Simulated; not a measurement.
## Geometry relaxation, with input and output: Ti3O4 (part 1 of 3)

The run: geometry relaxation of Ti3O4 (14 atoms in the cell). Method and program: DFT PBE+U, scalar-relativistic, plane waves, PAW, Ueff = 3 eV on Ti d, spin-polarised.

The structure derives from a Materials Project entry. Figures and captions count atoms from 1; the log counts them from 0 in places.

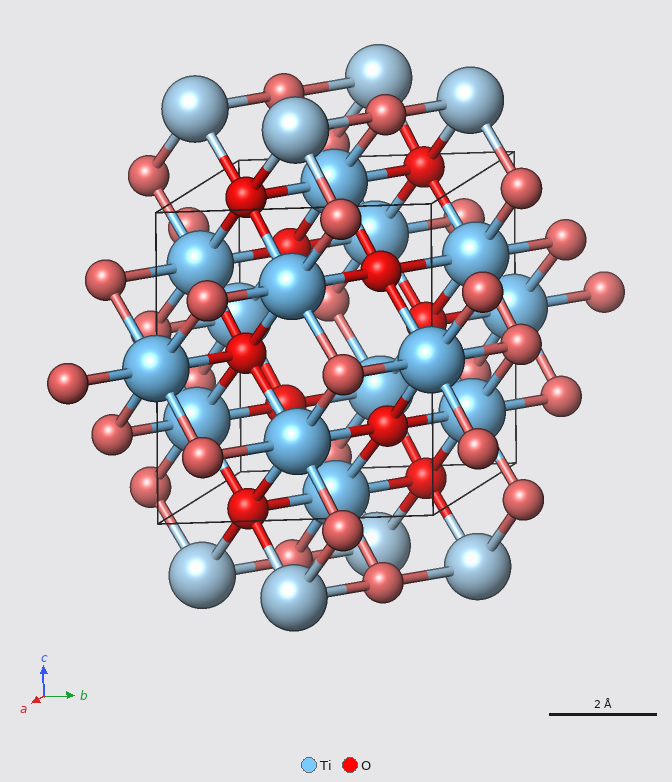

**Figure 1.** The structure as given in the input (ball-and-stick view of the cell of the calculation, seen slightly off an axis; neighbours outside the cell are drawn fainter). Near neighbours in the crystal (not all of them lie inside the picture): Ti has 6 O at 2.00 to 2.24 Å; O has 4 Ti at 2.00 to 2.24 Å; O has 5 Ti at 2.08 to 2.16 Å.

### Input file
```yaml
crystal:
  lattice:
    - [-2.0871231771, 2.160279398, -4.231264708]
    - [-2.0871231771, 2.1602793982, 4.2312647079]
    - [4.1742431524, 4.3205618895, -1.0e-10]
  atoms:
    - { symbol: Ti, position: [-0.4947726483, -0.0052273517, 0.25], spin: 0.77 }
    - { symbol: Ti, position: [-0.4975761177, 0.4975761177, 0.0], spin: 1.02 }
    - { symbol: Ti, position: [-0.0068832398, 0.5068832398, 0.25], spin: 0.84 }
    - { symbol: O, position: [-0.2581327132, -0.2418672868, 0.25] }
    - { symbol: O, position: [-0.2518766409, 0.2518766409, 0.0] }
    - { symbol: O, position: [0.2573568575, 0.2426431425, 0.25] }
    - { symbol: O, position: [-0.7481154979, 0.7481154979, 0.0] }
    - { symbol: Ti, position: [0.0052273517, 0.4947726483, 0.75], spin: -0.77 }
    - { symbol: Ti, position: [0.0024238823, 0.9975761177, 0.5], spin: -1.02 }
    - { symbol: Ti, position: [0.4931167602, 1.0068832398, 0.75], spin: -0.84 }
    - { symbol: O, position: [0.2418672868, 0.2581327132, 0.75] }
    - { symbol: O, position: [0.2481233591, 0.7518766409, 0.5] }
    - { symbol: O, position: [0.7573568575, 0.7426431425, 0.75] }
    - { symbol: O, position: [-0.2481154979, 1.2481154979, 0.5] }
basis:
  ecutwfc: 420
  ecutrho_ratio: 4
kpoints:
  mp_grid: { grid: [8, 8, 6] }
hamiltonian:
  xc: pbe
  hubbard: { sites: [{ species: Ti, l: d, u_eff: 3.0 }] }
scf:
  occupations: { method: gaussian, width: 0.05 }
  lower_state_search: "off"
output:
  forces: true
  stress: true
  eigenvalues: true
  populations: true
magnetization:
  spin_polarized: true
relax:
  f_tol: 0.01
  max_steps: 30
  cell: { stress_tol: 0.05 }
checkpoint:
  read: start.run
  write: ck
  compress: false
  write_wavefunctions: false
  write_every: 100000
```

Machine: 4 threads of Intel Xeon (Granite Rapids), 32 GiB of memory available, shared host.

Run as:
```bash
dft run input.yaml --threads 4 --pin off --max-ram 10240MiB --backend cpu --events-out ev --progress --plain --runs-dir out
```

### The program's output
```
Warning: checkpoint.read: spin seed differs: saved fbbd4dc6a60d…, current 974f1f34d51e…; the loaded state replaces the seed-built initial guess (but the starting_ns of a DFT+U solve that opens without the state's occupation matrices), so the run may converge into the producing seed's basin, or, where the symmetry group that follows from this deck's starting moments and starting_ns does not hold the saved magnetisation, lose that magnetisation at its first build. Where atoms have moved since the state was saved, this difference can also decide whether moments are moved with them. A self-consistent run of this deck without the state starts from its starting moments and, under a DFT+U term, its starting_ns
Ti: projections on atomic orbitals take those of the free atom [Ne] 3s2 3p6 3d2 4s2, of charge +0.00 (hamiltonian.pseudopotentials.projection_atoms); the dataset's partial waves leave at most 4.1e-7 of an orbital's norm unspanned inside its sphere
O: projections on atomic orbitals take those of the free atom [He] 2s2 2p4, of charge +0.00 (hamiltonian.pseudopotentials.projection_atoms); the dataset's partial waves leave at most 1.9e-8 of an orbital's norm unspanned inside its sphere
Engine: dft, x86_64-unknown-linux-gnu
Pseudopotentials: kind: paw
Pseudopotential: Ti, paw, valence charge 12, recommended cutoff 420 eV (normal), Ti.paw
Pseudopotential: O, paw, valence charge 6, recommended cutoff 420 eV (normal), O.paw
Functional definition: PBE
  parameter kappa = 0.804
  parameter beta = 0.06672455060314922
  exchange = pbe_x(kappa = kappa, mu = beta*pi^2/3)
  correlation = pbe_c(beta = beta)
Crystal: 14 atoms, lattice volume = 152.622 Å³
Basis set: ecut = 420 eV, 2975 PW (Γ), exchange–correlation on 72×72×90 points (8 copies of the dense FFT grid, shifted against one another)
Bands: 77, of which v1, the nominal top of the filled ones, is band 60 counted from 1 (59 counted from 0)
Symmetry: 1 space group operations
Space group: P1 (ITA 1), of the structure as read, at distance tolerance 5.3e-5 Å
Magnetic group: BNS 1.3 (UNI 3), of the structure as read, at distance tolerance 5.3e-5 Å
k-points: 196 of 384 (time reversal used)
Non-local potential: Ti, projectors of the file, l = 0: 3, l = 1: 2, l = 2: 3, l = 3: 1
Non-local potential: O, projectors of the file, l = 0: 2, l = 1: 2, l = 2: 1
PAW form: soft (Blöchl's): semilocal exchange-correlation on the pseudo side does not see the compensation charge
PAW one-centre angular grid: Ti, 590 points (default); XC on 64 Gauss nodes
PAW one-centre angular grid: O, 110 points (default); XC on 64 Gauss nodes
Initial density: read from a saved state, or passed on in memory by an earlier SCF of this step, an earlier step, the calling program or the single point that the run made first
Stability of the state it starts from, as read at its close in the collinear treatment: not read negative (Ritz values of 1 − χ₀K, real part plus size of imaginary part, from 0.60 to 3.1, by its mixing steps under no symmetry); its run was given moments
Starting moments: Σ|m| = 5.26 μB on 6 of 14 sites; this step starts from the density that it was given
Initial wavefunctions: pseudopotential atomic-orbital guess
Functional: x = pbe(κ = 0.804, μ = 0.2195149727645171), c = pbe(β = 0.06672455060314922)
the translation (0.5, 0.5, 0.5) carries every atom to within crystal.symmetry.tolerance of an atom of its element with the starting moment reversed, but both spin channels are solved: the run starts from a saved state that isn't shown to keep it, or this solve from the single point that its walk made first
iter 1 solved again at ethr=1.58e-8 eV; its pass at ethr=3.10e-3 eV (dr2=1.89e-5 eV) is discarded
SCF iter   1: F=—  HF=-19540.967479 eV  |F-HF|=—  |Δ(HF+E_count)|=         —  Δρ=5.68e-6 (↑5.67e-6 ↓5.68e-6)  dr2=9.79e-8  dr2_m=1.31e-8  M=0.000 μB ∫|m|=6.955 μB  β_m=0.30  ethr=1.58e-8  ⟨swp⟩=4.2  Hψ=214869  notcnv=0
preconditioner: auto → Resta (q_TF=auto, 2.621 Å⁻¹)  ε∞=7.2  [insulator: Δε(μ)=0.453 eV  Ē_g=10.257 eV  σ=0.050 eV  W_gap=1.00  n_scr=48 (ndim 8)  ℏωp=25.5 eV  f_vac=0.029  D(μ)=0.00/eV (n_scr^D=0)  ε∞_Penn≈7.2]
spin=Collinear: Resta preconditioning applied to the charge; magnetization (m = ρ↑ − ρ↓) channel mixes plain (no charge-response kernel on spin).
SCF iter   2: F=-19540.967479 eV  HF=-19540.967479 eV  |F-HF|=4.60e-8  |Δ(HF+E_count)|=   6.89e-8  Δρ=3.86e-6 (↑3.86e-6 ↓3.86e-6)  dr2=2.11e-8  dr2_m=8.52e-9  M=0.000 μB ∫|m|=6.955 μB  ethr=8.16e-11  ⟨swp⟩=8.9  Hψ=114545  notcnv=0
SCF 1 converged in 2 iterations: F = -19540.967479 eV  dr2 = 2.11e-8
  greatest PAW one-centre occupation: 0.999 electrons in one spin orbital (limit 2), on the Ti atom at site 0 (counted from 0), in its partial waves of l = 0
relax step   1: F+E_penalty+E_count = -19540.96747918 eV  Δ(F+E_penalty+E_count) = +0.000e0 eV  max|allowed force component| = 8.931e-1 eV/Å  Δτ_max = 0.0000 Å  P = +1.606 GPa  Ω = 152.622 Å³  (2 SCF iters, dr2 threshold 1.00e-7 eV, accepted)
Crystal: 14 atoms, lattice volume = 152.463 Å³
Basis set: ecut = 420 eV, 2969 PW (Γ), exchange–correlation on 72×72×90 points (8 copies of the dense FFT grid, shifted against one another)
Initial density: handed on by an earlier stage of this run
Initial wavefunctions: those handed on with the density
the translation (0.5, 0.5, 0.5) carries every atom to within crystal.symmetry.tolerance of an atom of its element with the starting moment reversed, but both spin channels are solved: the run starts from a saved state that isn't shown to keep it, or this solve from the single point that its walk made first
iter 1 solved again at ethr=4.35e-5 eV; its pass at ethr=3.10e-3 eV (dr2=5.22e-2 eV) is discarded
SCF iter   1: F=—  HF=-19541.191725 eV  |F-HF|=—  |Δ(HF+E_count)|=         —  Δρ=5.42e-3 (↑5.42e-3 ↓5.42e-3)  dr2=5.41e-2  dr2_m=1.70e-2  M=0.000 μB ∫|m|=6.970 μB  β_m=0.30  ethr=4.35e-5  ⟨swp⟩=3.3  Hψ=160234  notcnv=0  defer=8
preconditioner: auto → Resta (q_TF=auto, 2.622 Å⁻¹)  ε∞=7.2  [insulator: Δε(μ)=0.602 eV  Ē_g=10.231 eV  σ=0.050 eV  W_gap=1.00  n_scr=48 (ndim 8)  ℏωp=25.5 eV  f_vac=0.028  D(μ)=0.00/eV (n_scr^D=0)  ε∞_Penn≈7.2]
spin=Collinear: Resta preconditioning applied to the charge; magnetization (m = ρ↑ − ρ↓) channel mixes plain (no charge-response kernel on spin).
SCF iter   2: F=—  HF=-19541.207952 eV  |F-HF|=—  |Δ(HF+E_count)|=   1.62e-2  Δρ=3.93e-3 (↑3.93e-3 ↓3.93e-3)  dr2=2.73e-2  dr2_m=9.24e-3  M=0.000 μB ∫|m|=6.985 μB  β_m=0.65  ethr=4.35e-5  ⟨swp⟩=1.3  Hψ=30532  notcnv=0  defer=20
SCF iter   3: F=—  HF=-19541.231986 eV  |F-HF|=—  |Δ(HF+E_count)|=   2.40e-2  Δρ=1.37e-3 (↑1.37e-3 ↓1.37e-3)  dr2=8.76e-3  dr2_m=6.75e-4  M=0.000 μB ∫|m|=7.006 μB  β_m=0.60  ethr=2.27e-5  ⟨swp⟩=3.2  Hψ=59874  notcnv=0  defer=24
SCF iter   4: F=—  HF=-19541.232010 eV  |F-HF|=—  |Δ(HF+E_count)|=   2.37e-5  Δρ=5.00e-4 (↑5.00e-4 ↓5.00e-4)  dr2=5.26e-4  dr2_m=1.72e-4  M=0.000 μB ∫|m|=7.022 μB  β_m=0.80  ethr=7.30e-6  ⟨swp⟩=2.1  Hψ=47308  notcnv=0  defer=134
SCF iter   5: F=—  HF=-19541.232664 eV  |F-HF|=—  |Δ(HF+E_count)|=   6.54e-4  Δρ=2.92e-4 (↑2.92e-4 ↓2.92e-4)  dr2=2.92e-4  dr2_m=2.91e-5  M=0.000 μB ∫|m|=7.025 μB  β_m=0.79  ethr=4.38e-7  ⟨swp⟩=2.1  Hψ=52298  notcnv=0  defer=214
SCF iter   6: F=—  HF=-19541.232747 eV  |F-HF|=—  |Δ(HF+E_count)|=   8.25e-5  Δρ=1.49e-4 (↑1.49e-4 ↓1.49e-4)  dr2=4.38e-5  dr2_m=1.34e-5  M=0.000 μB ∫|m|=7.027 μB  β_m=0.89  ethr=2.44e-7  ⟨swp⟩=2.0  Hψ=45140  notcnv=0  defer=214
SCF iter   7: F=—  HF=-19541.232880 eV  |F-HF|=—  |Δ(HF+E_count)|=   1.34e-4  Δρ=1.16e-4 (↑1.16e-4 ↓1.16e-4)  dr2=2.32e-5  dr2_m=8.55e-6  M=0.000 μB ∫|m|=7.027 μB  β_m=0.95  ethr=3.65e-8  ⟨swp⟩=2.0  Hψ=52420  notcnv=0  defer=214
SCF iter   8: F=—  HF=-19541.233029 eV  |F-HF|=—  |Δ(HF+E_count)|=   1.48e-4  Δρ=1.15e-4 (↑1.15e-4 ↓1.15e-4)  dr2=4.33e-5  dr2_m=4.14e-6  M=0.000 μB ∫|m|=7.027 μB  β_m=0.87  ethr=1.93e-8  ⟨swp⟩=2.5  Hψ=53084  notcnv=0  defer=214
SCF iter   9: F=—  HF=-19541.233132 eV  |F-HF|=—  |Δ(HF+E_count)|=   1.03e-4  Δρ=5.95e-5 (↑5.95e-5 ↓5.94e-5)  dr2=1.03e-5  dr2_m=1.58e-6  M=0.000 μB ∫|m|=7.027 μB  β_m=0.99  ethr=1.93e-8  ⟨swp⟩=2.7  Hψ=54117  notcnv=0  defer=230
SCF iter  10: F=—  HF=-19541.233158 eV  |F-HF|=—  |Δ(HF+E_count)|=   2.67e-5  Δρ=2.71e-5 (↑2.71e-5 ↓2.71e-5)  dr2=1.60e-6  dr2_m=3.79e-7  M=0.000 μB ∫|m|=7.027 μB  β_m=0.99  ethr=8.62e-9  ⟨swp⟩=2.3  Hψ=52720  notcnv=0  defer=248
SCF iter  11: F=—  HF=-19541.233163 eV  |F-HF|=—  |Δ(HF+E_count)|=   5.10e-6  Δρ=2.22e-5 (↑2.21e-5 ↓2.22e-5)  dr2=1.85e-6  dr2_m=2.18e-7  M=0.000 μB ∫|m|=7.027 μB  β_m=1.00  ethr=1.17e-9  ⟨swp⟩=9.4  Hψ=150337  notcnv=0
iter 12 did not close the SCF: its close was put off until two iterations running show no level that it waits for move by more than its bar (scf_convergence_deferred on its scf_iter line)
SCF iter  12: F=-19541.233164 eV  HF=-19541.233164 eV  |F-HF|=3.47e-7  |Δ(HF+E_count)|=   7.46e-7  Δρ=1.41e-5 (↑1.41e-5 ↓1.41e-5)  dr2=7.19e-7  dr2_m=6.40e-8  M=0.000 μB ∫|m|=7.027 μB  β_m=1.00  ethr=1.17e-9  ⟨swp⟩=2.4  Hψ=110157  notcnv=0
SCF iter  13: F=-19541.233165 eV  HF=-19541.233165 eV  |F-HF|=2.05e-7  |Δ(HF+E_count)|=   6.14e-7  Δρ=9.60e-6 (↑9.60e-6 ↓9.56e-6)  dr2=3.45e-7  dr2_m=2.26e-8  M=0.000 μB ∫|m|=7.027 μB  ethr=5.99e-10  ⟨swp⟩=2.3  Hψ=109395  notcnv=0
SCF 2 converged in 13 iterations: F = -19541.233165 eV  dr2 = 3.45e-7
relax step   2: F+E_penalty+E_count = -19541.23316450 eV  Δ(F+E_penalty+E_count) = -2.657e-1 eV  max|allowed force component| = 5.056e-1 eV/Å  Δτ_max = 0.0385 Å  P = +0.165 GPa  Ω = 152.463 Å³  energy of the carried Pulay correction = +6.425e-4 eV  (13 SCF iters, dr2 threshold 1.40e-6 eV, accepted)
[... from here on the SCF iterations and repeated set-up lines of each step are left out, up to the last step ...]
SCF 3 converged in 10 iterations: F = -19541.223853 eV  dr2 = 5.06e-7
relax step   3: F+E_penalty+E_count = -19541.22385314 eV  Δ(F+E_penalty+E_count) = +9.311e-3 eV  max|allowed force component| = 5.019e-1 eV/Å  Δτ_max = 0.1057 Å  P = +2.030 GPa  Ω = 150.936 Å³  energy of the carried Pulay correction = +6.816e-3 eV  (10 SCF iters, dr2 threshold 1.40e-6 eV, rejected (line search))
SCF 4 converged in 21 iterations: F = -19541.327137 eV  dr2 = 1.21e-10
relax step   4: F+E_penalty+E_count = -19541.32713685 eV  Δ(F+E_penalty+E_count) = -9.397e-2 eV  max|allowed force component| = 1.827e-1 eV/Å  Δτ_max = 0.0316 Å  P = -0.234 GPa  Ω = 152.705 Å³  energy of the carried Pulay correction = -3.332e-4 eV  (21 SCF iters, accepted)
SCF 5 converged in 8 iterations: F = -19541.338986 eV  dr2 = 7.25e-7
relax step   5: F+E_penalty+E_count = -19541.33898648 eV  Δ(F+E_penalty+E_count) = -1.185e-2 eV  max|allowed force component| = 1.992e-2 eV/Å  Δτ_max = 0.0184 Å  P = +0.108 GPa  Ω = 152.284 Å³  energy of the carried Pulay correction = +1.363e-3 eV  (8 SCF iters, dr2 threshold 1.40e-6 eV, accepted)
SCF 6 converged in 8 iterations: F = -19541.337434 eV  dr2 = 9.18e-8
relax step   6: F+E_penalty+E_count = -19541.33743374 eV  Δ(F+E_penalty+E_count) = +1.553e-3 eV  max|allowed force component| = 6.778e-2 eV/Å  Δτ_max = 0.0102 Å  P = -0.047 GPa  Ω = 152.429 Å³  energy of the carried Pulay correction = +7.795e-4 eV  (8 SCF iters, dr2 threshold 3.28e-7 eV, rejected (line search))
SCF 7 converged in 16 iterations: F = -19541.338816 eV  dr2 = 1.06e-10
relax step   7: F+E_penalty+E_count = -19541.33881626 eV  Δ(F+E_penalty+E_count) = +1.702e-4 eV  max|allowed force component| = 4.826e-3 eV/Å  Δτ_max = 0.0016 Å  P = -0.023 GPa  Ω = 152.401 Å³  energy of the carried Pulay correction = +8.918e-4 eV  (16 SCF iters, accepted)
SCF 8 converged in 6 iterations: F = -19541.338941 eV  dr2 = 6.67e-9
relax step   8: F+E_penalty+E_count = -19541.33894122 eV  Δ(F+E_penalty+E_count) = -1.250e-4 eV  max|allowed force component| = 1.497e-3 eV/Å  Δτ_max = 0.0004 Å  P = +0.015 GPa  Ω = 152.371 Å³  energy of the carried Pulay correction = +1.010e-3 eV  (6 SCF iters, dr2 threshold 6.95e-9 eV, accepted)
SCF 9 converged in 10 iterations: F = -19541.346558 eV  dr2 = 5.36e-11
relax step   9: F+E_penalty+E_count = -19541.34655813 eV  Δ(F+E_penalty+E_count) = -7.617e-3 eV  max|allowed force component| = 1.487e-3 eV/Å  Δτ_max = 0.0000 Å  P = +0.085 GPa  Ω = 152.371 Å³  stress off target by 4.34e-1 GPa  SCF on the basis re-selected at this cell (its energy is not comparable with the rows above)  (10 SCF iters)
SCF 10 converged in 5 iterations: F = -19541.346737 eV  dr2 = 4.60e-7
relax step  10: F+E_penalty+E_count = -19541.34673701 eV  Δ(F+E_penalty+E_count) = -1.789e-4 eV  max|allowed force component| = 6.041e-3 eV/Å  Δτ_max = 0.0010 Å  P = -0.025 GPa  Ω = 152.425 Å³  energy of the carried Pulay correction = -2.281e-4 eV  (5 SCF iters, dr2 threshold 4.71e-7 eV, accepted)
SCF 11 converged in 6 iterations: F = -19541.346814 eV  dr2 = 1.10e-9
relax step  11: F+E_penalty+E_count = -19541.34681439 eV  Δ(F+E_penalty+E_count) = -7.738e-5 eV  max|allowed force component| = 1.165e-3 eV/Å  Δτ_max = 0.0005 Å  P = +0.005 GPa  Ω = 152.412 Å³  energy of the carried Pulay correction = -1.724e-4 eV  (6 SCF iters, dr2 threshold 1.22e-8 eV, accepted)
the translation (0.5, 0.5, 0.5) carries every atom to within crystal.symmetry.tolerance of an atom of its element with the starting moment reversed, but both spin channels are solved: the run starts from a saved state that isn't shown to keep it, or this solve from the single point that its walk made first
iter 1 solved again at ethr=1.41e-8 eV; its pass at ethr=3.10e-3 eV (dr2=1.69e-5 eV) is discarded
SCF iter   1: F=—  HF=-19541.347031 eV  |F-HF|=—  |Δ(HF+E_count)|=         —  Δρ=1.25e-5 (↑1.25e-5 ↓1.25e-5)  dr2=5.76e-8  dr2_m=3.30e-9  M=0.000 μB ∫|m|=7.103 μB  β_m=0.30  ethr=1.41e-8  ⟨swp⟩=4.2  Hψ=215634  notcnv=0
spin=Collinear: Resta preconditioning applied to the charge; magnetization (m = ρ↑ − ρ↓) channel mixes plain (no charge-response kernel on spin).
SCF iter   2: F=—  HF=-19541.347036 eV  |F-HF|=—  |Δ(HF+E_count)|=   4.51e-6  Δρ=8.84e-6 (↑8.84e-6 ↓8.84e-6)  dr2=2.88e-8  dr2_m=1.78e-9  M=0.000 μB ∫|m|=7.103 μB  β_m=0.65  ethr=4.80e-11  ⟨swp⟩=2.1  Hψ=53570  notcnv=0
SCF iter   3: F=—  HF=-19541.347039 eV  |F-HF|=—  |Δ(HF+E_count)|=   3.16e-6  Δρ=9.53e-7 (↑9.48e-7 ↓9.53e-7)  dr2=2.67e-9  dr2_m=2.59e-10  M=0.000 μB ∫|m|=7.103 μB  β_m=0.60  ethr=2.40e-11  ⟨swp⟩=2.0  Hψ=44296  notcnv=0
SCF iter   4: F=—  HF=-19541.347039 eV  |F-HF|=—  |Δ(HF+E_count)|=   1.77e-9  Δρ=5.25e-7 (↑5.25e-7 ↓5.25e-7)  dr2=3.21e-10  dr2_m=1.69e-10  M=0.000 μB ∫|m|=7.103 μB  β_m=0.80  ethr=2.23e-12  ⟨swp⟩=2.0  Hψ=42423  notcnv=0
SCF iter   5: F=—  HF=-19541.347039 eV  |F-HF|=—  |Δ(HF+E_count)|=   4.19e-9  Δρ=4.01e-7 (↑4.00e-7 ↓4.01e-7)  dr2=2.78e-10  dr2_m=9.09e-11  M=0.000 μB ∫|m|=7.103 μB  β_m=0.90  ethr=1.00e-12  ⟨swp⟩=6.5  Hψ=102226  notcnv=0
SCF iter   6: F=—  HF=-19541.347039 eV  |F-HF|=—  |Δ(HF+E_count)|=   1.53e-9  Δρ=3.16e-7 (↑3.00e-7 ↓3.16e-7)  dr2=2.44e-10  dr2_m=5.45e-11  M=0.000 μB ∫|m|=7.103 μB  β_m=0.95  ethr=1.00e-12  ⟨swp⟩=2.0  Hψ=52528  notcnv=0
SCF iter   7: F=—  HF=-19541.347039 eV  |F-HF|=—  |Δ(HF+E_count)|=  4.37e-10  Δρ=2.25e-7 (↑2.09e-7 ↓2.25e-7)  dr2=1.84e-10  dr2_m=1.44e-11  M=0.000 μB ∫|m|=7.103 μB  β_m=0.97  ethr=1.00e-12  ⟨swp⟩=2.0  Hψ=47300  notcnv=0
SCF iter   8: F=-19541.347039 eV  HF=-19541.347039 eV  |F-HF|=3.64e-12  |Δ(HF+E_count)|=  1.46e-10  Δρ=1.13e-7 (↑1.02e-7 ↓1.13e-7)  dr2=3.70e-11  dr2_m=5.65e-12  M=0.000 μB ∫|m|=7.103 μB  ethr=1.00e-12  ⟨swp⟩=4.0  Hψ=89656  notcnv=0
SCF 12 converged in 8 iterations: F = -19541.347039 eV  dr2 = 3.70e-11
relax step  12: F+E_penalty+E_count = -19541.34703890 eV  Δ(F+E_penalty+E_count) = -2.245e-4 eV  max|allowed force component| = 1.151e-3 eV/Å  Δτ_max = 0.0000 Å  P = +0.008 GPa  Ω = 152.412 Å³  stress off target by 2.23e-2 GPa  SCF on the basis re-selected at this cell (its energy is not comparable with the rows above)  (8 SCF iters)
```

Cost: the PBE+U cell relaxation behind this (14 atoms in its input) took 21 min (wall time) on 4 threads of Intel Xeon 6975P-C (Granite Rapids). The machine was shared, so the time is rough. The program was a development build.
